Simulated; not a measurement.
# Ga2Cu: from a guess to a relaxed structure, part 2 of 4

Where does this trial cell of Ga2Cu go when cell and atoms are let free?

DFT PBE, scalar-relativistic, plane waves, PAW. The steps go on from the part before.

### 3 Rough relaxation on the coarse mesh

input.yaml reads:

```yaml
crystal:
  lattice:
    - [3.96547526, 0.0, 0.0]
    - [-1.98273763, 3.43420231, 0.0]
    - [0.0, 0.0, 3.88242627]
  atoms:
    - { symbol: Ga, position: [0.33333333, 0.66666667, 0.5] }
    - { symbol: Ga, position: [0.66666667, 0.33333333, 0.5] }
    - { symbol: Cu, position: [0.0, 0.0, 0.0] }
basis:
  ecutwfc: 420
kpoints:
  mp_grid: { grid: [6, 6, 4] }
hamiltonian:
  xc: pbe
scf:
  occupations: { method: gaussian, width: 0.1 }
  lower_state_search: "off"
output:
  forces: true
  stress: true
  eigenvalues: true
relax:
  adjacent_minimum: "off"
  f_tol: 0.04
  max_steps: 70
  cell: { stress_tol: 0.4 }
```

On the command line:

```sh
dft run input.yaml --threads 1 --pin off --max-ram 2560MiB --backend cpu --events-out ev --progress --plain --runs-dir out
```

What it wrote:

```text
Warning: RAYON_NUM_THREADS=1 ignored (pool sized by the plan → 1); use --threads N
Engine: dft, aarch64-unknown-linux-gnu
Pseudopotentials: kind: paw
Pseudopotential: Ga, paw, valence charge 13, recommended cutoff 420 eV (normal), Ga.paw
Pseudopotential: Cu, paw, valence charge 19, recommended cutoff 420 eV (normal), Cu.paw
Functional definition: PBE
  parameter kappa = 0.804
  parameter beta = 0.06672455060314922
  exchange = pbe_x(kappa = kappa, mu = beta*pi^2/3)
  correlation = pbe_c(beta = beta)
Crystal: 3 atoms, lattice volume = 52.872 Å³
Basis set: ecut = 420 eV, 1057 PW (Γ), exchange–correlation on 54×54×54 points (8 copies of the dense FFT grid, shifted against one another)
Bands: 27, of which v1, the nominal top of the filled ones, is band 23 counted from 1 (22 counted from 0)
Symmetry: 24 space group operations
Space group: P6/mmm (ITA 191), of the structure as read, at distance tolerance 3.8e-5 Å
k-points: 21 of 144
Non-local potential: Ga, projectors of the file, l = 0: 2, l = 1: 2, l = 2: 3, l = 3: 1
Non-local potential: Cu, projectors of the file, l = 0: 3, l = 1: 2, l = 2: 3, l = 3: 1
PAW form: soft (Blöchl's): semilocal exchange-correlation on the pseudo side does not see the compensation charge
PAW one-centre angular grid: Ga, 590 points (default); XC on 64 Gauss nodes
PAW one-centre angular grid: Cu, 590 points (default); XC on 64 Gauss nodes
Initial density: superposition of atomic densities (neutral atoms: chi_scale 0, normalization atom), corrected by the library's trained network
Initial wavefunctions: pseudopotential atomic-orbital guess
Functional: x = pbe(κ = 0.804, μ = 0.2195149727645171), c = pbe(β = 0.06672455060314922)
SCF iter   1: F=—  HF=-14189.802262 eV  |F-HF|=—  |Δ(HF+E_count)|=         —  Δρ=2.53e-3  dr2=4.27e-3  ethr=1.77e-3  ⟨swp⟩=5.3  Hψ=2080  notcnv=0
preconditioner: auto → Resta (q_TF=auto, 2.656 Å⁻¹)  ε∞=6.2  [insulator: Δε(μ)=0.204 eV  Ē_g=13.622 eV  σ=0.100 eV  W_gap=0.66  n_scr=20 (ndim 8)  ℏωp=31.1 eV  f_vac=0.000  D(μ)=1.30/eV (n_scr^D=8)  ε∞_Penn≈6.2]
SCF iter   2: F=—  HF=-14189.801938 eV  |F-HF|=—  |Δ(HF+E_count)|=   3.24e-4  Δρ=1.36e-3  dr2=1.60e-3  ethr=9.49e-6  ⟨swp⟩=2.1  Hψ=1045  notcnv=0
SCF iter   3: F=—  HF=-14189.801721 eV  |F-HF|=—  |Δ(HF+E_count)|=   2.17e-4  Δρ=8.74e-4  dr2=2.84e-4  ethr=3.55e-6  ⟨swp⟩=2.0  Hψ=708  notcnv=0
SCF iter   4: F=—  HF=-14189.801641 eV  |F-HF|=—  |Δ(HF+E_count)|=   8.04e-5  Δρ=1.75e-4  dr2=1.51e-5  ethr=6.31e-7  ⟨swp⟩=2.0  Hψ=1001  notcnv=0
SCF iter   5: F=—  HF=-14189.801661 eV  |F-HF|=—  |Δ(HF+E_count)|=   2.03e-5  Δρ=4.43e-5  dr2=7.88e-7  ethr=3.37e-8  ⟨swp⟩=2.2  Hψ=839  notcnv=0
SCF iter   6: F=—  HF=-14189.801661 eV  |F-HF|=—  |Δ(HF+E_count)|=   1.28e-7  Δρ=2.11e-5  dr2=2.13e-7  ethr=2.22e-10  ⟨swp⟩=6.6  Hψ=2572  notcnv=0
SCF iter   7: F=-14189.801661 eV  HF=-14189.801661 eV  |F-HF|=9.33e-8  |Δ(HF+E_count)|=   3.34e-8  Δρ=1.08e-5  dr2=4.32e-8  ethr=2.22e-10  ⟨swp⟩=5.1  Hψ=2235  notcnv=0
SCF 1 converged in 7 iterations: F = -14189.801661 eV  dr2 = 4.32e-8
relax step   1: F+E_penalty+E_count = -14189.80166092 eV  Δ(F+E_penalty+E_count) = +0.000e0 eV  max|allowed force component| = 1.634e-16 eV/Å  Δτ_max = 0.0000 Å  P = +5.729 GPa  Ω = 52.872 Å³  (7 SCF iters, dr2 threshold 1.00e-7 eV, accepted)
Crystal: 3 atoms, lattice volume = 53.026 Å³
Basis set: ecut = 420 eV, 1021 PW (Γ), exchange–correlation on 54×54×54 points (8 copies of the dense FFT grid, shifted against one another)
Initial density: handed on by an earlier stage of this run
Initial wavefunctions: those handed on with the density
iter 1 solved again at ethr=2.73e-5 eV; its pass at ethr=3.10e-3 eV (dr2=1.23e-2 eV) is discarded
SCF iter   1: F=—  HF=-14190.121522 eV  |F-HF|=—  |Δ(HF+E_count)|=         —  Δρ=4.35e-3  dr2=1.22e-2  ethr=2.73e-5  ⟨swp⟩=2.0  Hψ=3547  notcnv=0
preconditioner: auto → Resta (q_TF=auto, 2.655 Å⁻¹)  ε∞=6.3  [insulator: Δε(μ)=0.245 eV  Ē_g=13.529 eV  σ=0.100 eV  W_gap=0.79  n_scr=20 (ndim 8)  ℏωp=31.0 eV  f_vac=0.000  D(μ)=1.32/eV (n_scr^D=8)  ε∞_Penn≈6.3]
SCF iter   2: F=—  HF=-14190.119163 eV  |F-HF|=—  |Δ(HF+E_count)|=   2.36e-3  Δρ=2.57e-3  dr2=5.21e-3  ethr=2.71e-5  ⟨swp⟩=1.0  Hψ=567  notcnv=0
SCF iter   3: F=—  HF=-14190.117798 eV  |F-HF|=—  |Δ(HF+E_count)|=   1.36e-3  Δρ=1.32e-3  dr2=5.58e-4  ethr=1.16e-5  ⟨swp⟩=2.0  Hψ=844  notcnv=0
SCF iter   4: F=—  HF=-14190.117575 eV  |F-HF|=—  |Δ(HF+E_count)|=   2.24e-4  Δρ=2.81e-4  dr2=3.86e-5  ethr=1.24e-6  ⟨swp⟩=2.0  Hψ=1015  notcnv=0
SCF iter   5: F=—  HF=-14190.117574 eV  |F-HF|=—  |Δ(HF+E_count)|=   7.64e-7  Δρ=1.24e-4  dr2=7.89e-6  ethr=8.57e-8  ⟨swp⟩=2.1  Hψ=955  notcnv=0
SCF iter   6: F=—  HF=-14190.117574 eV  |F-HF|=—  |Δ(HF+E_count)|=   2.98e-7  Δρ=5.78e-5  dr2=8.47e-7  ethr=1.75e-8  ⟨swp⟩=2.0  Hψ=950  notcnv=0
SCF iter   7: F=-14190.117573 eV  HF=-14190.117573 eV  |F-HF|=5.72e-8  |Δ(HF+E_count)|=   5.59e-7  Δρ=1.82e-5  dr2=1.56e-7  ethr=6.67e-10  ⟨swp⟩=7.4  Hψ=2988  notcnv=0
SCF 2 converged in 7 iterations: F = -14190.117573 eV  dr2 = 1.56e-7
relax step   2: F+E_penalty+E_count = -14190.11757321 eV  Δ(F+E_penalty+E_count) = -3.159e-1 eV  max|allowed force component| = 8.635e-17 eV/Å  Δτ_max = 0.0000 Å  P = +1.854 GPa  Ω = 53.026 Å³  energy of the carried Pulay correction = +6.206e-7 eV  (7 SCF iters, dr2 threshold 3.00e-7 eV, accepted)
Crystal: 3 atoms, lattice volume = 52.091 Å³
Basis set: ecut = 420 eV, 1007 PW (Γ), exchange–correlation on 54×54×54 points (8 copies of the dense FFT grid, shifted against one another)
iter 1 solved again at ethr=2.73e-5 eV; its pass at ethr=3.10e-3 eV (dr2=1.23e-2 eV) is discarded
SCF iter   1: F=—  HF=-14190.287433 eV  |F-HF|=—  |Δ(HF+E_count)|=         —  Δρ=5.85e-3  dr2=1.22e-2  ethr=2.73e-5  ⟨swp⟩=2.0  Hψ=3953  notcnv=0
preconditioner: auto → Resta (q_TF=auto, 2.663 Å⁻¹)  ε∞=6.3  [insulator: Δε(μ)=0.134 eV  Ē_g=13.542 eV  σ=0.100 eV  W_gap=0.53  n_scr=20 (ndim 8)  ℏωp=31.3 eV  f_vac=0.000  D(μ)=1.97/eV (n_scr^D=20)  ε∞_Penn≈6.3]
SCF iter   2: F=—  HF=-14190.285868 eV  |F-HF|=—  |Δ(HF+E_count)|=   1.57e-3  Δρ=1.62e-3  dr2=9.63e-4  ethr=2.70e-5  ⟨swp⟩=2.0  Hψ=677  notcnv=0
SCF iter   3: F=—  HF=-14190.285729 eV  |F-HF|=—  |Δ(HF+E_count)|=   1.39e-4  Δρ=8.09e-4  dr2=2.81e-4  ethr=2.14e-6  ⟨swp⟩=2.0  Hψ=699  notcnv=0
SCF iter   4: F=—  HF=-14190.285743 eV  |F-HF|=—  |Δ(HF+E_count)|=   1.44e-5  Δρ=2.07e-4  dr2=1.34e-5  ethr=6.24e-7  ⟨swp⟩=2.0  Hψ=743  notcnv=0
SCF iter   5: F=—  HF=-14190.285757 eV  |F-HF|=—  |Δ(HF+E_count)|=   1.42e-5  Δρ=1.00e-4  dr2=3.16e-6  ethr=2.97e-8  ⟨swp⟩=2.0  Hψ=1037  notcnv=0
SCF iter   6: F=—  HF=-14190.285757 eV  |F-HF|=—  |Δ(HF+E_count)|=   4.76e-7  Δρ=3.84e-5  dr2=3.86e-7  ethr=7.01e-9  ⟨swp⟩=2.0  Hψ=1033  notcnv=0
SCF iter   7: F=-14190.285757 eV  HF=-14190.285757 eV  |F-HF|=4.84e-8  |Δ(HF+E_count)|=   3.32e-8  Δρ=6.80e-6  dr2=1.70e-8  ethr=6.67e-10  ⟨swp⟩=6.1  Hψ=2956  notcnv=0
SCF 3 converged in 7 iterations: F = -14190.285757 eV  dr2 = 1.70e-8
relax step   3: F+E_penalty+E_count = -14190.28575680 eV  Δ(F+E_penalty+E_count) = -1.682e-1 eV  max|allowed force component| = 1.419e-16 eV/Å  Δτ_max = 0.0000 Å  P = +0.422 GPa  Ω = 52.091 Å³  energy of the carried Pulay correction = +4.341e-4 eV  (7 SCF iters, dr2 threshold 3.00e-7 eV, accepted)
[... from here on, the SCF cycles and remarks between the steps are left out ...]
relax step   4: F+E_penalty+E_count = -14190.38573146 eV  Δ(F+E_penalty+E_count) = -9.997e-2 eV  max|allowed force component| = 1.156e-16 eV/Å  Δτ_max = 0.0000 Å  P = +1.327 GPa  Ω = 50.535 Å³  energy of the carried Pulay correction = +1.130e-3 eV  (8 SCF iters, dr2 threshold 3.00e-7 eV, accepted)
relax step   5: F+E_penalty+E_count = -14190.45417057 eV  Δ(F+E_penalty+E_count) = -6.844e-2 eV  max|allowed force component| = 8.327e-17 eV/Å  Δτ_max = 0.0000 Å  P = +1.160 GPa  Ω = 49.691 Å³  energy of the carried Pulay correction = +1.545e-3 eV  (8 SCF iters, dr2 threshold 3.00e-7 eV, accepted)
relax step   6: F+E_penalty+E_count = -14190.48349785 eV  Δ(F+E_penalty+E_count) = -2.933e-2 eV  max|allowed force component| = 3.855e-17 eV/Å  Δτ_max = 0.0000 Å  P = +0.416 GPa  Ω = 50.008 Å³  energy of the carried Pulay correction = +1.430e-3 eV  (7 SCF iters, dr2 threshold 3.00e-7 eV, accepted)
relax step   7: F+E_penalty+E_count = -14190.67739679 eV  Δ(F+E_penalty+E_count) = -1.939e-1 eV  max|allowed force component| = 1.388e-17 eV/Å  Δτ_max = 0.0000 Å  P = -0.122 GPa  Ω = 48.852 Å³  energy of the carried Pulay correction = +1.982e-3 eV  (6 SCF iters, dr2 threshold 3.00e-7 eV, accepted)
relax step   8: F+E_penalty+E_count = -14190.88179815 eV  Δ(F+E_penalty+E_count) = -2.044e-1 eV  max|allowed force component| = 7.401e-17 eV/Å  Δτ_max = 0.0000 Å  P = +0.709 GPa  Ω = 47.087 Å³  energy of the carried Pulay correction = +2.815e-3 eV  (6 SCF iters, dr2 threshold 3.00e-7 eV, accepted)
relax step   9: F+E_penalty+E_count = -14190.88268501 eV  Δ(F+E_penalty+E_count) = -8.869e-4 eV  max|allowed force component| = 2.220e-16 eV/Å  Δτ_max = 0.0000 Å  P = +3.103 GPa  Ω = 45.779 Å³  energy of the carried Pulay correction = +3.467e-3 eV  (6 SCF iters, dr2 threshold 3.00e-7 eV, accepted)
relax step  10: F+E_penalty+E_count = -14190.91211677 eV  Δ(F+E_penalty+E_count) = -2.943e-2 eV  max|allowed force component| = 1.496e-16 eV/Å  Δτ_max = 0.0000 Å  P = -1.016 GPa  Ω = 47.851 Å³  energy of the carried Pulay correction = +2.508e-3 eV  (6 SCF iters, dr2 threshold 3.00e-7 eV, accepted)
relax step  11: F+E_penalty+E_count = -14190.91789804 eV  Δ(F+E_penalty+E_count) = -5.781e-3 eV  max|allowed force component| = 7.093e-17 eV/Å  Δτ_max = 0.0000 Å  P = +0.201 GPa  Ω = 47.226 Å³  energy of the carried Pulay correction = +2.794e-3 eV  (6 SCF iters, dr2 threshold 3.00e-7 eV, accepted)
relax step  12: F+E_penalty+E_count = -14190.96236897 eV  Δ(F+E_penalty+E_count) = -4.447e-2 eV  max|allowed force component| = 1.126e-16 eV/Å  Δτ_max = 0.0000 Å  P = +1.999 GPa  Ω = 47.226 Å³  stress off target by 2.93e0 GPa  SCF on the basis re-selected at this cell (its energy is not comparable with the rows above)  (7 SCF iters)
relax step  13: F+E_penalty+E_count = -14190.97329804 eV  Δ(F+E_penalty+E_count) = -1.093e-2 eV  max|allowed force component| = 4.934e-17 eV/Å  Δτ_max = 0.0000 Å  P = +0.399 GPa  Ω = 48.538 Å³  energy of the carried Pulay correction = -5.546e-4 eV  (6 SCF iters, dr2 threshold 3.00e-7 eV, accepted)
relax step  14: F+E_penalty+E_count = -14190.97438344 eV  Δ(F+E_penalty+E_count) = -1.085e-3 eV  max|allowed force component| = 1.264e-16 eV/Å  Δτ_max = 0.0000 Å  P = -0.305 GPa  Ω = 48.861 Å³  energy of the carried Pulay correction = -6.918e-4 eV  (6 SCF iters, dr2 threshold 3.00e-7 eV, accepted)
relax step  15: F+E_penalty+E_count = -14190.97471616 eV  Δ(F+E_penalty+E_count) = -3.327e-4 eV  max|allowed force component| = 8.172e-17 eV/Å  Δτ_max = 0.0000 Å  P = +0.278 GPa  Ω = 48.488 Å³  energy of the carried Pulay correction = -5.353e-4 eV  (6 SCF iters, dr2 threshold 3.00e-7 eV, accepted)
iter 1 solved again at ethr=1.37e-8 eV; its pass at ethr=3.10e-3 eV (dr2=6.16e-6 eV) is discarded
SCF iter   1: F=—  HF=-14190.974268 eV  |F-HF|=—  |Δ(HF+E_count)|=         —  Δρ=7.04e-4  dr2=5.18e-6  ethr=1.37e-8  ⟨swp⟩=3.0  Hψ=3797  notcnv=0
preconditioner: auto → none  [insulator: Δε(μ)=0.191 eV  Ē_g=13.759 eV  σ=0.100 eV  W_gap=0.82  n_scr=8 (ndim 8)  ℏωp=32.4 eV  f_vac=0.000  D(μ)=1.10/eV (n_scr^D=6)  ε∞_Penn≈6.6]
SCF iter   2: F=—  HF=-14190.974984 eV  |F-HF|=—  |Δ(HF+E_count)|=   7.16e-4  Δρ=3.53e-4  dr2=1.42e-6  ethr=1.15e-8  ⟨swp⟩=1.1  Hψ=606  notcnv=0
SCF iter   3: F=—  HF=-14190.975209 eV  |F-HF|=—  |Δ(HF+E_count)|=   2.25e-4  Δρ=3.17e-5  dr2=1.30e-7  ethr=3.15e-9  ⟨swp⟩=2.0  Hψ=888  notcnv=0
iter 4 did not close the SCF: its close was put off for the readings that it lacked (scf_convergence_deferred on its scf_iter line)
SCF iter   4: F=-14190.975210 eV  HF=-14190.975210 eV  |F-HF|=1.61e-8  |Δ(HF+E_count)|=   9.67e-7  Δρ=3.41e-6  dr2=7.67e-10  ethr=2.89e-10  ⟨swp⟩=2.0  Hψ=954  notcnv=0
iter 5 did not close the SCF: its close was put off for the readings that it lacked (scf_convergence_deferred on its scf_iter line)
SCF iter   5: F=-14190.975210 eV  HF=-14190.975210 eV  |F-HF|=1.38e-10  |Δ(HF+E_count)|=   1.63e-8  Δρ=6.34e-7  dr2=1.33e-10  ethr=1.71e-12  ⟨swp⟩=2.1  Hψ=993  notcnv=0
SCF iter   6: F=-14190.975210 eV  HF=-14190.975210 eV  |F-HF|=2.18e-11  |Δ(HF+E_count)|=  3.27e-11  Δρ=2.29e-7  dr2=1.15e-11  ethr=1.00e-12  ⟨swp⟩=2.8  Hψ=1844  notcnv=0
SCF 16 converged in 6 iterations: F = -14190.975210 eV  dr2 = 1.15e-11
relax step  16: F+E_penalty+E_count = -14190.97521041 eV  Δ(F+E_penalty+E_count) = -4.943e-4 eV  max|allowed force component| = 8.018e-17 eV/Å  Δτ_max = 0.0000 Å  P = +0.272 GPa  Ω = 48.488 Å³  stress off target by 3.23e-1 GPa  SCF on the basis re-selected at this cell (its energy is not comparable with the rows above)  (6 SCF iters)
basis re-selected at this cell: Δ(F+E_penalty+E_count) = -4.943e-4 eV, ΔP = -0.007 GPa vs the last step (what re-selecting the basis moved, of the pressure what is left beyond the Pulay correction that the steps carried, after the strain that the cell walked since its last selection, with what the two solves' SCF thresholds leave and, on support functions, any second-order correction that the steps lacked; it is no measure of the basis error at this ecutwfc). This SCF's stress stands 3.23e-1 GPa from its target on what of the cell is left free (relax.cell.stress_tol is 4.00e-1 GPa) and its largest allowed force component is 8.02e-17 eV/Å (relax.f_tol is 4.00e-2 eV/Å): within both
SCF converged after 6 iterations
Free energy (F): -14190.975210 eV
Harris-Foulkes:  -14190.975210 eV  (|F-HF|=2.18e-11)
Internal energy: -14190.969686 eV  (E = F + TS)
E sigma→0 (E₀):  -14190.972448 eV
Entropy (-TS):   -0.005524 eV (-1.841 meV/atom)
Fermi energy:    11.570342 eV
--- Per-component energies (eV) ---
  E_band       = -473.738264
  E_kinetic    = 529.816611
  E_local      = -8188.846686  (includes V_loc(G=0)·N_el)
  E_nonlocal   = 1240.201315
  E_hartree    = 3724.772826
  E_xc         = -227.642443
  E_vxc        = -231.012385  (∫ρ·V_xc dr)
  E_paw        = -5639.571598  (= ΣΔE_a)
  E_vpaw       = -1273.442894  (= ΣTr[D̂ρ^β])
  E_aug_tail   = 0.000052  (compensation charges beyond the density's cutoff)
  E_ewald      = -5629.699763
  E_smearing   = -0.005524  (= −TS)
  E_closure    = 0.000000  (closes the sum)
  Σ components = -14190.975210   (vs F -14190.975210, Δ=0.00e0)
--- Forces (eV/Å), atoms counted from 1 ---
  atom   1  Ga    -0.00000000     0.00000000     0.00000000
  atom   2  Ga     0.00000000    -0.00000000    -0.00000000
  atom   3  Cu    -0.00000000     0.00000000     0.00000000
  max |Σ_I F_I| component: 1.85e-17 eV/Å
--- Stress (GPa, compression-positive) ---
        0.323150       0.000000       0.000000
        0.000000       0.323150      -0.000000
        0.000000      -0.000000       0.169053
  P = ⅓ Tr σ = 0.2718 GPa (2.718 kbar)
--- Band table (eV; the first three rows and the last of 21) ---
  k-point 0: bands = ["-100.7654", "-58.1449", "-58.1449", "-58.1354", "-3.5366", "-3.4003", "-3.2119", "-3.2119", "-3.1123", "-3.1123", "-3.0193", "-3.0193", "-2.9259", "-2.9259", "0.6374", "8.0312", "8.0312", "8.0331", "8.5917", "9.5629", "9.5629", "11.4322", "11.4322", "11.6703", "11.6703", "12.7067", "22.2742"]
  k-point 1: bands = ["-100.7635", "-58.1601", "-58.1428", "-58.1428", "-3.2751", "-3.2114", "-3.2114", "-3.1612", "-3.1612", "-3.0975", "-3.0975", "-3.0730", "-3.0357", "-3.0357", "2.0676", "8.6300", "8.6300", "8.8004", "8.8768", "8.8768", "9.8328", "12.2404", "12.2404", "13.5989", "13.6002", "13.6002", "14.2240"]
  k-point 2: bands = ["-100.7615", "-58.1848", "-58.1407", "-58.1407", "-3.3379", "-3.3379", "-3.1670", "-3.1670", "-3.1616", "-3.1616", "-3.0633", "-3.0633", "-3.0359", "-2.7429", "6.0766", "6.6875", "8.4535", "8.4535", "9.1187", "9.1187", "10.3222", "13.1837", "14.1438", "14.1438", "14.8891", "16.6304", "17.9703"]
  k-point 20: bands = ["-100.7615", "-58.1848", "-58.1407", "-58.1407", "-3.3779", "-3.3049", "-3.2560", "-3.2560", "-3.1628", "-3.1628", "-3.1295", "-2.9059", "-2.8261", "-2.8261", "7.3876", "7.3876", "8.6928", "8.6928", "9.3895", "10.0523", "10.0523", "10.1735", "10.1735", "10.2643", "13.6855", "18.1378", "19.2973"]
--- Relaxed structure (14 steps of the walk, 14 accepted, 2 SCFs on fresh bases) ---
  F+E_penalty+E_count = -14190.97521041 eV   max|allowed force component| = 8.018e-17 eV/Å   (the final SCF, on the basis selected at the relaxed cell)
  cell:  # Å, volume = 48.4881 Å³
    - [4.6545475689313625, -4.733055430801615e-33, -6.104482770728953e-34]
    - [-2.3272737844656812, 4.03095643781766, -2.5143156782185863e-33]
    - [-5.312565801595124e-34, -3.0547253359171964e-33, 2.584341508623776]
  atoms:
    - { symbol: Ga, position: [0.3333333333333333, 0.6666666666666666, 0.5] }
    - { symbol: Ga, position: [0.6666666666666666, 0.3333333333333333, 0.5] }
    - { symbol: Cu, position: [1.4201164746830463e-34, -1.2306631594039347e-34, -1.6472184286297693e-83] }
```

Run time: 37 s. Hardware: 1 thread of Arm Neoverse V1, shared host; peak memory 0.34 GiB.

The steps of the relaxation:

| step | E - E(step 1) (eV/cell) | largest force component (eV/Å) | pressure (GPa) | volume (Å³) |
| --- | --- | --- | --- | --- |
| 1 | 0.0000 | 0.0000 | 5.73 | 52.87 |
| 2 | -0.3159 | 0.0000 | 1.85 | 53.03 |
| 3 | -0.4841 | 0.0000 | 0.42 | 52.09 |
| 4 | -0.5841 | 0.0000 | 1.33 | 50.53 |
| 5 | -0.6525 | 0.0000 | 1.16 | 49.69 |
| 6 | -0.6818 | 0.0000 | 0.42 | 50.01 |
| 7 | -0.8757 | 0.0000 | -0.12 | 48.85 |
| 8 | -1.0801 | 0.0000 | 0.71 | 47.09 |
| 9 | -1.0810 | 0.0000 | 3.10 | 45.78 |
| 10 | -1.1105 | 0.0000 | -1.02 | 47.85 |
| 11 | -1.1162 | 0.0000 | 0.20 | 47.23 |
| 12 | -1.1607 | 0.0000 | 2.00 | 47.23 |
| 13 | -1.1716 | 0.0000 | 0.40 | 48.54 |
| 14 | -1.1727 | 0.0000 | -0.30 | 48.86 |
| 15 | -1.1731 | 0.0000 | 0.28 | 48.49 |
| 16 | -1.1735 | 0.0000 | 0.27 | 48.49 |

Step 1 is the start. Steps 12, 16 each repeat the geometry before them on a plane-wave basis chosen anew, so the energy can jump there without any move.

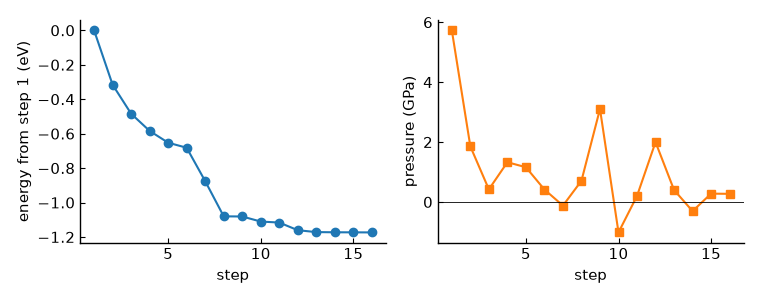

Energy and pressure along the relaxation.

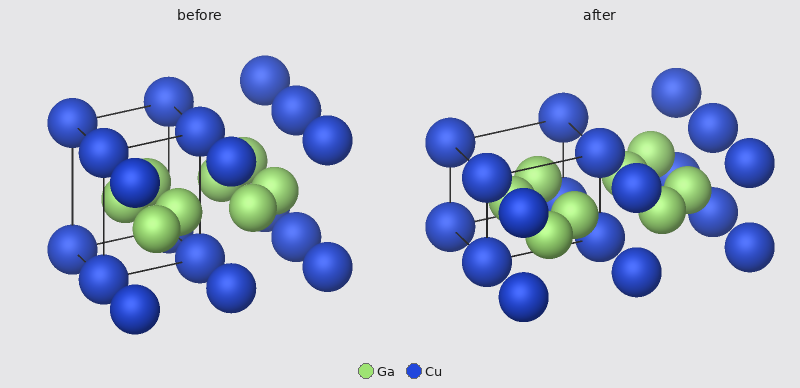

The structure before (left) and after (right) the relaxation, drawn at the same scale.

|  | before | after | change |
| --- | --- | --- | --- |
| a (Å) | 3.965 | 4.655 | +17.4 % |
| b (Å) | 3.965 | 4.655 | +17.4 % |
| c (Å) | 3.882 | 2.584 | -33.4 % |
| volume (Å³/atom) | 17.62 | 16.16 | -8.3 % |
| shortest distance (Å) | 2.289 | 2.584 | +12.9 % |
| space group (0.01 Å) | P6/mmm | P6/mmm | same |

The run keeps the 24 symmetry operations of the start, so it could not have lowered the symmetry.

[end of part 2 of 4]
